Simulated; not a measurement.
Input of the run:

```
crystal:
  lattice:
    - [3.308704718, 0.0, 0.0]
    - [0.0, 3.308704718, 0.0]
    - [0.0, 0.0, 27.534695467]
  atoms:
    - { symbol: Sn, position: [0.5, 0.5, 0.2714687777] }
    - { symbol: Tl, position: [0.0, 0.0, 0.3603358642] }
    - { symbol: Sn, position: [0.5, 0.5, 0.4539250185] }
    - { symbol: Tl, position: [0.0, 0.0, 0.5448795423] }
    - { symbol: Sn, position: [0.5, 0.5, 0.6390290619] }
    - { symbol: Tl, position: [0.0, 0.0, 0.7303617355] }
basis:
  ecutwfc: 420
kpoints:
  mp_grid: { grid: [10, 10, 1] }
  band_path:
    path: [[0.5, 0, 0], [0, 0, 0], [0.5, 0.5, 0], [0.5, 0, 0]]
    npoints: 12
hamiltonian:
  xc: pbesol
scf:
  occupations: { method: gaussian, width: 0.1 }
  n_extra_bands: 18
output:
  forces: true
  eigenvalues: true
  populations: true
  fatbands: true
  write_density: true
  write_potential: true
  elf: true
  volumetric_format: npy
efield:
  axis: 3
  dipole_correction: true
  ramp_width: 0.04
```

Run as:
```bash
dft run input.yaml --threads 2 --pin off --max-ram 5632MiB --backend cpu --events-out ev --progress --plain --runs-dir out
```

What will the band structure look like? The path is X–Γ–M–X.

A metal: 5 bands cross the Fermi level along this path. Bands cross the Fermi level on every line of the path. At Γ the nearest levels lie 1.10 eV below and 0.83 eV above the Fermi level.

Spin-orbit coupling is left out, which matters for Tl.

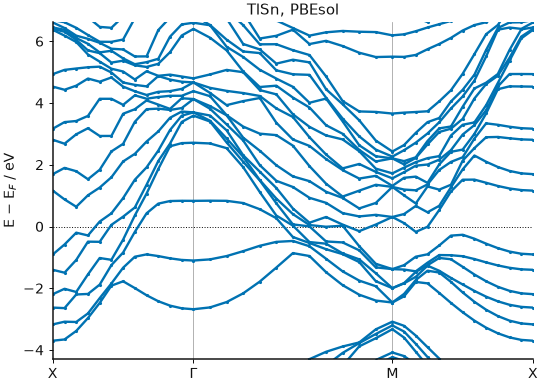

Band structure. Energies are counted from the Fermi level.

The PBEsol single point behind this (6 atoms in its input) took 67 s (wall time) on 2 threads of Arm Neoverse V1, with a peak memory of 0.83 GiB. The host was shared with other jobs. The program was a development build.
